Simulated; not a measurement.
# How the atoms of KZnF₃ vibrate

KZnF₃, cubic, space group Pm3̄m (No. 221), a = 4.121 Å. The arrows show how the atoms move in two of the vibrations at the zone centre; half a period later all arrows turn round. Modes computed with PBE by linear response, at the computed lattice constants.

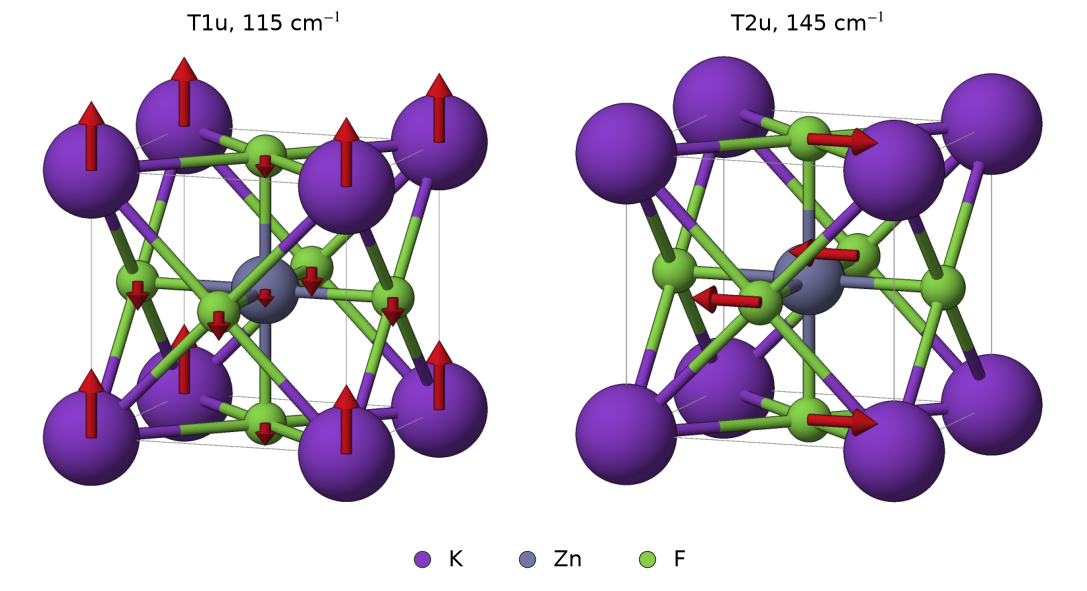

- The T1u mode at 115 cm⁻¹ is threefold, so the motion can also point elsewhere; in it K has 75 % of the kinetic energy.
- The T2u mode at 145 cm⁻¹ is threefold, so the motion can also point elsewhere; in it the K atom and the Zn atom stay at rest and the F atoms move. It absorbs no infrared light.
- The electric field that a polar vibration sets up near the zone centre splits off a longitudinal mode at a higher frequency, which isn't drawn here.

The run (DFPT phonons, PBE, KZnF3, 5 atoms, k-mesh 6×6×6, cutoff 1142.9 eV) took 66 s on 4 threads of AMD EPYC 9R14 (Zen 4), shared host.
